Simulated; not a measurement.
## Run report: InHCl$_{2}$, geometry relaxation

- system: InHCl$_{2}$
- method: RKS PBE0-D4/def2-TZVP

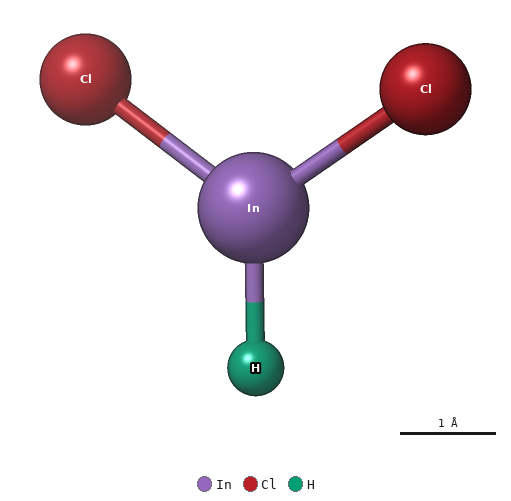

*The starting structure (ball-and-stick view, seen at a tilt). Sticks mark near contacts.*

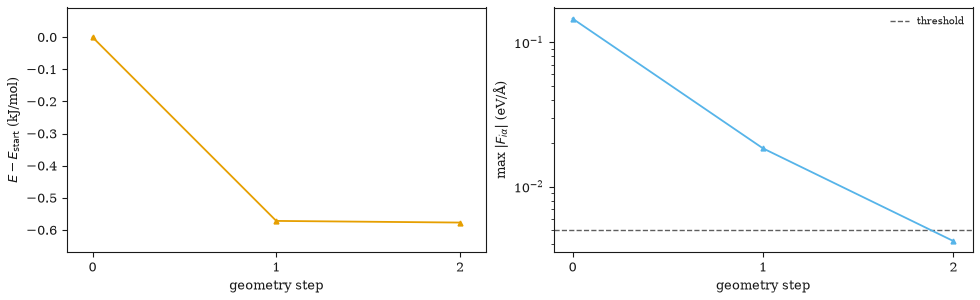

*Progress of the relaxation, step by step (the first geometry is step 0 here and step 1 in the log).*

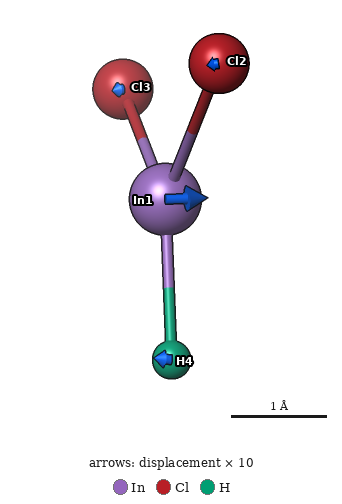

*The starting structure with the displacements as blue arrows, magnified 10 times (ball-and-stick view, seen at an oblique angle). The two geometries are laid on each other by the best rigid fit.*

The energy falls by 0.58 kJ/mol in 2 geometry steps. The largest force component goes from 0.15 to 0.0042 eV/Å. In1 moves most after the best rigid fit: 0.048 Å. Largest moves by element: In 0.048 Å, H 0.021 Å, Cl 0.014 Å. Among the contacts that change: In1–Cl2 2.318 → 2.312 Å. (Atoms are counted from 1 in the order of the input.)

These pictures come from the run below.

### Input file
```yaml
crystal:
  periodic: [false, false, false]
  atoms:
    - {symbol: In, position_ang: [-1.672377, 0.420399, 0.010434]}
    - {symbol: Cl, position_ang: [-1.655379, 0.704031, -2.290401]}
    - {symbol: Cl, position_ang: [-1.207954, 2.400578, 1.122890]}
    - {symbol: H, position_ang: [-2.128945, -1.015746, 0.783981]}
basis:
  gaussian: {orbitals: def2-TZVP}
hamiltonian: {xc: pbe0, dispersion: d4}
relax: {f_tol: 0.005, max_steps: 200}
```

Launched with:
```bash
dft run in.yaml --threads 8 --pin off --events-out ev --progress --plain --max-ram 19148MiB
```

### The program's output
```
Functional definition: PBE0
  name "PBE0"
  cite "Adamo & Barone, J. Chem. Phys. 110, 6158 (1999) doi:10.1063/1.478522"
  cite "Perdew, Burke & Ernzerhof, Phys. Rev. Lett. 77, 3865 (1996) doi:10.1103/PhysRevLett.77.3865"
  parent pbe
  parameter a = 0.25
  parameter kappa = 0.804
  parameter beta = 0.06672455060314922
  exchange = (1 - a)*pbe_x(kappa = kappa, mu = beta*pi^2/3) + a*exact_x
  correlation = pbe_c(beta = beta)
1061 factors; their error is unknown
mean field evaluation 1: about -30229.1275 eV, gradient 2.4e1 eV
mean field evaluation 2: about -30228.3772 eV, gradient 3.1e1 eV
mean field evaluation 4: about -30230.5282 eV, gradient 7.5e-1 eV
mean field evaluation 8: about -30230.6450 eV, gradient 2.1e-1 eV
mean field evaluation 16: about -30230.6450 eV, gradient 2.3e-5 eV
mean field -30230.64503835 eV, -1110.9557140923 hartree, gradient 2.3e-5 eV, S^2 0.000000; 0 other end points of the search recorded, 0 dependent functions left out
the calculation of the forces begins
reference -30230.64507373 eV, -1110.9557153923 hartree; 28, 28 occupied and 102, 102 virtual orbitals, 1061 factors
relax step   1: F+E_penalty+E_count = -30230.72750477 eV  Δ(F+E_penalty+E_count) = +0.000e0 eV  max|allowed force component| = 1.460e-1 eV/Å  Δτ_max = 0.0000 Å  (25 SCF iters, accepted)
these checks for a lower state are left out or cut short: starts, cluster_reference, orbital_swaps, neighbouring_geometries, increment
1061 factors; their error is unknown
mean field -30230.65084296 eV, -1110.9559274076 hartree, gradient 2.1e-5 eV, S^2 0.000000; 0 other end points of the search recorded, 0 dependent functions left out
the calculation of the forces begins
reference -30230.65087828 eV, -1110.9559287058 hartree; 28, 28 occupied and 102, 102 virtual orbitals, 1061 factors
relax step   2: F+E_penalty+E_count = -30230.73343049 eV  Δ(F+E_penalty+E_count) = -5.926e-3 eV  max|allowed force component| = 1.842e-2 eV/Å  Δτ_max = 0.0435 Å  (28 SCF iters, accepted)
these checks for a lower state are left out or cut short: starts, cluster_reference, orbital_swaps, neighbouring_geometries, increment
1061 factors; their error is unknown
mean field -30230.65090278 eV, -1110.9559296059 hartree, gradient 2.1e-5 eV, S^2 0.000000; 0 other end points of the search recorded, 0 dependent functions left out
the calculation of the forces begins
reference -30230.65093811 eV, -1110.9559309043 hartree; 28, 28 occupied and 102, 102 virtual orbitals, 1061 factors
relax step   3: F+E_penalty+E_count = -30230.73348295 eV  Δ(F+E_penalty+E_count) = -5.246e-5 eV  max|allowed force component| = 4.195e-3 eV/Å  Δτ_max = 0.0042 Å  (29 SCF iters, accepted)
1061 factors; their error is unknown
mean field evaluation 32: about -30230.5350 eV, gradient 5.3e-5 eV
mean field -30230.65090278 eV, -1110.9559296059 hartree, gradient 2.1e-5 eV, S^2 0.000000; 1 other end points of the search recorded, 0 dependent functions left out
the calculation of the forces begins
reference -30230.65093811 eV, -1110.9559309043 hartree; 28, 28 occupied and 102, 102 virtual orbitals, 1061 factors
Total energy: -30230.73351828 eV, -1110.9589656697 hartree
Atom 0 at    -1.717777     0.434917     0.009121 Å, force     0.000884     0.003634    -0.001953 eV/Å
Atom 1 at    -1.642676     0.700118    -2.286695 Å, force     0.000088     0.000232    -0.000220 eV/Å
Atom 2 at    -1.195971     2.393934     1.121192 Å, force     0.000114     0.000328    -0.000058 eV/Å
Atom 3 at    -2.108231    -1.019707     0.783286 Å, force    -0.001086    -0.004195     0.002230 eV/Å
Dipole moment:    -0.122792    -0.457608     0.243544 e Å
```

### Trajectory as extended XYZ (Å, eV, eV/Å), 3 frames, from step=1 to step=3
```
4
Properties=species:S:1:pos:R:3:forces:R:3 step=1 energy=-30230.72750
In   -1.6724    0.4204    0.0104   -0.1460   0.1276  -0.0448
Cl   -1.6554    0.7040   -2.2904    0.0455  -0.0238   0.0832
Cl   -1.2080    2.4006    1.1229    0.0295  -0.0842  -0.0389
H    -2.1289   -1.0157    0.7840    0.0710  -0.0196   0.0005
4
Properties=species:S:1:pos:R:3:forces:R:3 step=2 energy=-30230.73343
In   -1.7138    0.4338    0.0092   -0.0184  -0.0104   0.0075
Cl   -1.6435    0.7014   -2.2864    0.0039  -0.0020  -0.0029
Cl   -1.1970    2.3946    1.1201    0.0046   0.0007   0.0025
H    -2.1104   -1.0205    0.7840    0.0099   0.0117  -0.0071
4
Properties=species:S:1:pos:R:3:forces:R:3 step=3 energy=-30230.73348
In   -1.7178    0.4349    0.0091    0.0009   0.0036  -0.0020
Cl   -1.6427    0.7001   -2.2867    0.0001   0.0002  -0.0002
Cl   -1.1960    2.3939    1.1212    0.0001   0.0003  -0.0001
H    -2.1082   -1.0197    0.7833   -0.0011  -0.0042   0.0022
```

### Summary

- outcome: converged
- total energy: −30230.7335 eV
- mean-field energy: −30230.6509 eV
- dispersion energy: −0.0826 eV
- SCF solution under orbital rotations: stable
- largest force (length of the vector) at the end: 0.005 eV/Å
- dipole moment: 2.56 D
- hardware: 8 threads of Arm Neoverse V1, 23 GiB of memory available, shared host
- wall time: 3.7 s (CPU time 25 s)
- peak memory: 0.48 GiB
